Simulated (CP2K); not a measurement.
**C3H3N (acrylonitrile), step by step**

Wanted: a geometry optimisation (singlet C3H3N, GFN2-xTB), then energy and forces (triplet C3H3N, GFN2-xTB), then a geometry optimisation (triplet C3H3N, GFN2-xTB), then energy and forces (singlet C3H3N, GFN2-xTB) of C3H3N and its partners. 

Program for the calculation: CP2K 2026.2.

**The experiment to reproduce.**

From NIST CCCBDB, for the gas: dipole moment 3.87 D.

How close the calculation comes is told at the end.

## (1) Starting point

C3H3N has 7 atoms, charge 0, and is taken as a singlet. SMILES: `C=CC#N`. The coordinates come from a GFN2-xTB relaxation. The run starts from this shape.

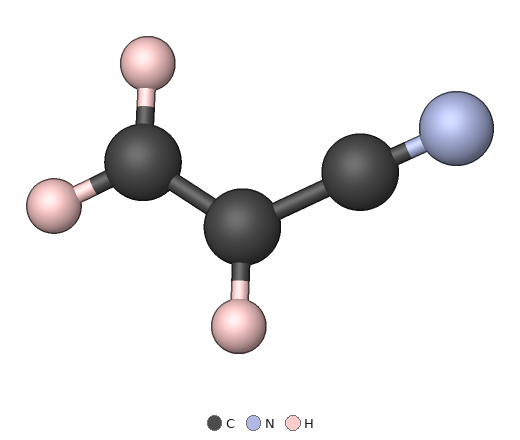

Viewed from a chosen angle; carbon dark grey, nitrogen light blue, hydrogen pink.

## (2) A geometry optimisation at GFN2-xTB (run 1)

molecule.pdb

```
HETATM    1 C    MOL A   1      -0.538   0.827  -0.349  1.00  0.00           C
HETATM    2 C    MOL A   1       0.374   0.104   0.291  1.00  0.00           C
HETATM    3 C    MOL A   1       0.416  -1.304   0.220  1.00  0.00           C
HETATM    4 N    MOL A   1       0.457  -2.449   0.171  1.00  0.00           N
HETATM    5 H    MOL A   1      -1.298   0.366  -0.958  1.00  0.00           H
HETATM    6 H    MOL A   1      -0.553   1.901  -0.282  1.00  0.00           H
HETATM    7 H    MOL A   1       1.142   0.556   0.907  1.00  0.00           H
END
```

qs.inp

```
&GLOBAL
    PROJECT qs
    RUN_TYPE GEO_OPT
    PRINT_LEVEL LOW
&END GLOBAL

&FORCE_EVAL
    METHOD QUICKSTEP
    &DFT
        CHARGE 0
        MULTIPLICITY 1
        &QS
            METHOD XTB
            EPS_DEFAULT 1.0E-10
            &XTB
                GFN_TYPE TBLITE
                &TBLITE
                    METHOD GFN2
                &END TBLITE
                CHECK_ATOMIC_CHARGES F
            &END XTB
        &END QS
        &POISSON
            PERIODIC NONE
            POISSON_SOLVER ANALYTIC
        &END POISSON
        &SCF
            SCF_GUESS ATOMIC
            EPS_SCF 1.0E-06
            MAX_SCF 150
            ADDED_MOS 4
            &DIAGONALIZATION
                ALGORITHM STANDARD
            &END DIAGONALIZATION
            &MIXING
                METHOD DIRECT_P_MIXING
                ALPHA 0.4
            &END MIXING
        &END SCF
        &PRINT
            &MOMENTS
                PERIODIC F
                REFERENCE COM
                MAX_MOMENT 1
            &END MOMENTS
            &MULLIKEN OFF
            &END MULLIKEN
            &HIRSHFELD OFF
            &END HIRSHFELD
        &END PRINT
    &END DFT
    &SUBSYS
        &CELL
            ABC [angstrom] 10.4 12.4 9.9
            PERIODIC NONE
        &END CELL
        &TOPOLOGY
            COORD_FILE_NAME molecule.pdb
            COORD_FILE_FORMAT PDB
            CONN_FILE_FORMAT OFF
            &CENTER_COORDINATES
            &END CENTER_COORDINATES
        &END TOPOLOGY
    &END SUBSYS
&END FORCE_EVAL

&MOTION
    &GEO_OPT
        OPTIMIZER BFGS
        MAX_ITER 100
        MAX_FORCE 4.5E-04
        RMS_FORCE 3.0E-04
    &END GEO_OPT
    &PRINT
        &TRAJECTORY
            &EACH
                GEO_OPT 1
            &END EACH
        &END TRAJECTORY
        &FORCES ON
            &EACH
                GEO_OPT 1
            &END EACH
        &END FORCES
        &RESTART OFF
        &END RESTART
        &RESTART_HISTORY OFF
        &END RESTART_HISTORY
    &END PRINT
&END MOTION
```

The run is started by

```sh
OMP_NUM_THREADS=1 cp2k.psmp -i qs.inp -o qs.out
```

The log of the run:

```text
CP2K| version string:                                       CP2K version 2026.2
 CP2K| Input file name                                                    qs.inp

[... 106 lines left out ...]
  Electronic entropic energy:                                  -0.00000000000000
[... 47 lines left out ...]
  *** SCF run converged in     8 steps ***
[... 14 lines left out ...]
 TB_DIPOLE| Ref. Point [Bohr]      10.28407258      10.95455713       9.54502260
[... 31 lines left out ...]
 OPT| Convergence limit for RMS gradient                            0.0003000000
[... 37 lines left out ...]
  Electrostatic energy:                                         0.03205007301197
[... 13 lines left out ...]
 TB_DIPOLE| Derivative [a.u.]       0.00000000       0.00000000       0.00000000
[... 29 lines left out ...]
 -------------------------------------------------------------------------------
```

Run time: 1.1 s. Hardware: 1 thread of Intel Xeon 6975P-C (Granite Rapids), shared host; peak memory 0.18 GiB.

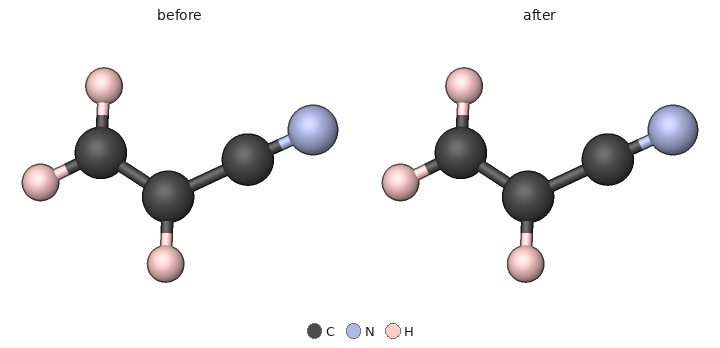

Before and after, at one scale.

After the run. Bond lengths: C1–C2 1.328 Å, C2–C3 1.411 Å, C3–N4 1.146 Å, C1–H5 1.078 Å, C1–H6 1.077 Å, C2–H7 1.083 Å. Angles: C1–C2–C3 122.6°, C2–C3–N4 179.4°, C1–C2–H7 122.3°, C3–C2–H7 115.1°, C2–C1–H5 121.6°, C2–C1–H6 121.5°, H5–C1–H6 116.9°.

## (3) The triplet: energy and forces at GFN2-xTB (run 2)

molecule.pdb

```
HETATM    1 C    MOL A   1       4.740   7.301   4.627  1.00  0.00           C
HETATM    2 C    MOL A   1       5.653   6.578   5.266  1.00  0.00           C
HETATM    3 C    MOL A   1       5.693   5.170   5.196  1.00  0.00           C
HETATM    4 N    MOL A   1       5.735   4.026   5.146  1.00  0.00           N
HETATM    5 H    MOL A   1       3.980   6.840   4.017  1.00  0.00           H
HETATM    6 H    MOL A   1       4.725   8.375   4.694  1.00  0.00           H
HETATM    7 H    MOL A   1       6.420   7.030   5.882  1.00  0.00           H
END
```

gas.inp

```
&FORCE_EVAL
  METHOD Quickstep
  &DFT
    MULTIPLICITY 3
    UNRESTRICTED_KOHN_SHAM T
    &QS
      METHOD XTB
      EPS_DEFAULT 1.0E-10
      &XTB
        GFN_TYPE TBLITE
        &TBLITE
          METHOD GFN2
        &END
        CHECK_ATOMIC_CHARGES F
      &END
    &END
    &POISSON
      PERIODIC NONE
      POISSON_SOLVER ANALYTIC
    &END
    ! SCF settings
    &SCF
      SCF_GUESS ATOMIC
      EPS_SCF 1.0E-06
      MAX_SCF 150
      ADDED_MOS 2
      &DIAGONALIZATION
        ALGORITHM STANDARD
      &END
      &MIXING
        METHOD DIRECT_P_MIXING
        ALPHA 0.4
      &END
    &END
    ! extra output
    &PRINT
      &MOMENTS
        PERIODIC F
        REFERENCE COM
        MAX_MOMENT 1
      &END
      &MO ON
        ENERGIES T
        OCCUPATION_NUMBERS T
        NDIGITS 6
        &EACH
          QS_SCF 0
        &END
        ADD_LAST NUMERIC
      &END
      &HIRSHFELD OFF
      &END
    &END
  &END
  ! structure
  &SUBSYS
    &CELL
      ABC 10.4 12.3 9.9
      PERIODIC NONE
    &END
    &TOPOLOGY
      COORD_FILE_NAME molecule.pdb
      COORD_FILE_FORMAT PDB
      CONN_FILE_FORMAT OFF
      &CENTER_COORDINATES
      &END
    &END
  &END
  ! extra output
  &PRINT
    &FORCES ON
    &END
  &END
&END

&GLOBAL
  PROJECT gas
  RUN_TYPE ENERGY_FORCE
  PRINT_LEVEL MEDIUM
&END
```

The run is started by

```sh
OMP_NUM_THREADS=1 cp2k.psmp gas.inp > gas.out
```

The log of the run:

```text
CP2K| version string:                                       CP2K version 2026.2
 CP2K| Input file name                                                   gas.inp

[... 60 lines left out ...]
 xTB| tblite SCC mixer weight factor:                                  1.000E-02
[... 153 lines left out ...]
  Repulsive potential energy:                                   0.23534910029302
[... 4 lines left out ...]
  Electronic entropic energy:                                  -0.00000000000000
[... 17 lines left out ...]
 TB_DIPOLE| Dipole type                                             non-periodic
[... 3 lines left out ...]
 TB_DIPOLE| Derivative [a.u.]       0.00000000       0.00000000       0.00000000
[... 67 lines left out ...]
 -------------------------------------------------------------------------------
```

Wall time 1 s (1 thread of Intel Xeon 6975P-C (Granite Rapids), shared host); peak memory 0.19 GiB.

## (4) The triplet: a geometry optimisation at GFN2-xTB (run 3)

molecule.pdb is that of step 3.

gas.inp

```
&GLOBAL
  PROJECT_NAME gas
  RUN_TYPE GEO_OPT
  PRINT_LEVEL LOW
&END GLOBAL
&FORCE_EVAL
  METHOD Quickstep
  &DFT
    MULTIPLICITY 3
    SPIN_POLARIZED T
    &QS
      METHOD XTB
      EPS_DEFAULT 1.0E-10
      &XTB
        GFN_TYPE TBLITE
        &TBLITE
          METHOD GFN2
        &END TBLITE
        CHECK_ATOMIC_CHARGES F
      &END XTB
    &END QS
    &POISSON
      PERIODIC NONE
      POISSON_SOLVER ANALYTIC
    &END POISSON
    &SCF
      SCF_GUESS ATOMIC
      EPS_SCF 1.0E-06
      MAX_SCF 150
      ADDED_MOS 2
      &DIAGONALIZATION
        ALGORITHM STANDARD
      &END DIAGONALIZATION
      &MIXING
        METHOD DIRECT_P_MIXING
        ALPHA 0.4
      &END MIXING
    &END SCF
    &PRINT
      &MOMENTS
        PERIODIC F
        REFERENCE COM
        MAX_MOMENT 1
      &END MOMENTS
      &MULLIKEN OFF
      &END MULLIKEN
      &HIRSHFELD OFF
      &END HIRSHFELD
    &END PRINT
  &END DFT
  &SUBSYS
    &CELL
      ABC 10.4 12.3 9.9
      PERIODIC NONE
    &END CELL
    &TOPOLOGY
      COORD_FILE_NAME molecule.pdb
      COORD_FILE_FORMAT PDB
      CONN_FILE_FORMAT OFF
      &CENTER_COORDINATES
      &END CENTER_COORDINATES
    &END TOPOLOGY
  &END SUBSYS
&END FORCE_EVAL
&MOTION
  &GEO_OPT
    OPTIMIZER BFGS
    MAX_ITER 100
    MAX_FORCE 4.5E-04
    RMS_FORCE 3.0E-04
  &END GEO_OPT
  &PRINT
    &TRAJECTORY
      &EACH
        GEO_OPT 1
      &END EACH
    &END TRAJECTORY
    &FORCES ON
      &EACH
        GEO_OPT 1
      &END EACH
    &END FORCES
    &RESTART OFF
    &END RESTART
    &RESTART_HISTORY OFF
    &END RESTART_HISTORY
  &END PRINT
&END MOTION
```

The run is started by

```sh
OMP_NUM_THREADS=1 cp2k.psmp gas.inp > gas.out
```

The log of the run:

```text
CP2K| version string:                                       CP2K version 2026.2
 CP2K| Input file name                                                   gas.inp

[... 117 lines left out ...]
  Electronic entropic energy:                                  -0.00000000000000
[... 55 lines left out ...]
  *** SCF run converged in     8 steps ***
[... 14 lines left out ...]
 TB_DIPOLE| Ref. Point [Bohr]      10.28396060      10.85944257       9.54585376
[... 31 lines left out ...]
 OPT| Convergence limit for RMS gradient                            0.0003000000
[... 46 lines left out ...]
  Electrostatic energy:                                         0.03205195721310
[... 13 lines left out ...]
 TB_DIPOLE| Derivative [a.u.]       0.00000000       0.00000000       0.00000000
[... 29 lines left out ...]
 -------------------------------------------------------------------------------
```

Run time: 1.1 s. Hardware: 1 thread of Intel Xeon 6975P-C (Granite Rapids), shared host; peak memory 0.19 GiB.

## (5) Energy and forces at GFN2-xTB (run 4)

molecule.pdb

```
HETATM    1 C    MOL A   1       4.740   7.250   4.627  1.00  0.00           C
HETATM    2 C    MOL A   1       5.652   6.528   5.267  1.00  0.00           C
HETATM    3 C    MOL A   1       5.693   5.120   5.196  1.00  0.00           C
HETATM    4 N    MOL A   1       5.735   3.975   5.147  1.00  0.00           N
HETATM    5 H    MOL A   1       3.980   6.789   4.018  1.00  0.00           H
HETATM    6 H    MOL A   1       4.725   8.325   4.695  1.00  0.00           H
HETATM    7 H    MOL A   1       6.420   6.979   5.882  1.00  0.00           H
END
```

run.inp

```
&GLOBAL
  PROJECT run
  RUN_TYPE ENERGY_FORCE
  PRINT_LEVEL MEDIUM
&END

&FORCE_EVAL
  METHOD Quickstep
  &DFT
    &QS
      METHOD XTB
      EPS_DEFAULT 1.0E-10
      &XTB
        GFN_TYPE TBLITE
        &TBLITE
          METHOD GFN2
        &END
        CHECK_ATOMIC_CHARGES F
      &END
    &END
    # isolated system
    &POISSON
      PERIODIC NONE
      POISSON_SOLVER ANALYTIC
    &END
    &SCF
      SCF_GUESS ATOMIC
      EPS_SCF 1.0E-06
      MAX_SCF 150
      ADDED_MOS 4
      &DIAGONALIZATION
        ALGORITHM STANDARD
      &END
      &MIXING
        METHOD DIRECT_P_MIXING
        ALPHA 0.4
      &END
    &END
    &PRINT
      &MOMENTS
        PERIODIC F
        REFERENCE COM
        MAX_MOMENT 1
      &END
      &MO ON
        ENERGIES T
        OCCUPATION_NUMBERS T
        NDIGITS 6
        &EACH
          QS_SCF 0
        &END
        ADD_LAST NUMERIC
      &END
      &HIRSHFELD OFF
      &END
    &END
  &END
  # atoms, cell and kinds
  &SUBSYS
    # box in angstrom
    &CELL
      ABC 10.4 12.3 9.9
      PERIODIC NONE
    &END
    &TOPOLOGY
      COORD_FILE_NAME molecule.pdb
      COORD_FILE_FORMAT PDB
      CONN_FILE_FORMAT OFF
      &CENTER_COORDINATES
      &END
    &END
  &END
  &PRINT
    &FORCES ON
    &END
  &END
&END
```

The run is started by

```sh
OMP_NUM_THREADS=1 cp2k.psmp -i run.inp > run.out 2>&1
```

The log of the run:

```text
CP2K| version string:                                       CP2K version 2026.2
 CP2K| Input file name                                                   run.inp

[... 60 lines left out ...]
 xTB| tblite SCC mixer weight factor:                                  1.000E-02
[... 142 lines left out ...]
  Repulsive potential energy:                                   0.23487199382957
[... 4 lines left out ...]
  Electronic entropic energy:                                  -0.00000000000000
[... 17 lines left out ...]
 TB_DIPOLE| Dipole type                                             non-periodic
[... 3 lines left out ...]
 TB_DIPOLE| Derivative [a.u.]       0.00000000       0.00000000       0.00000000
[... 55 lines left out ...]
 -------------------------------------------------------------------------------
```

Run time: 1 s. Hardware: 1 thread of Intel Xeon 6975P-C (Granite Rapids), shared host; peak memory 0.19 GiB.

## (6) Summary of results

| quantity | value |
| --- | --- |
| run 1, GFN2-xTB: total energy at the end | -10.79113 Eh |
| run 1, GFN2-xTB: dipole moment (from atomic charges alone) | 2.48 D |
| run 4, GFN2-xTB: HOMO energy | -11.64 eV |
| run 4, GFN2-xTB: LUMO energy | -7.68 eV |
| run 4, GFN2-xTB: HOMO–LUMO gap | 3.96 eV |
| run 4, GFN2-xTB: largest force on an atom | 0.082 eV/Å |
| triplet, run 2 | no result (the spin typed was ignored) |
| triplet, run 3 | no result (the spin typed was ignored) |

In words: The optimisation (run 1, GFN2-xTB) took 1 steps and changed the energy by -0.000 eV. The measured dipole moment is 3.87 D (NIST CCCBDB); the computed value is 1.39 D (36 %) too low. 2 of the 4 runs gave no usable result.
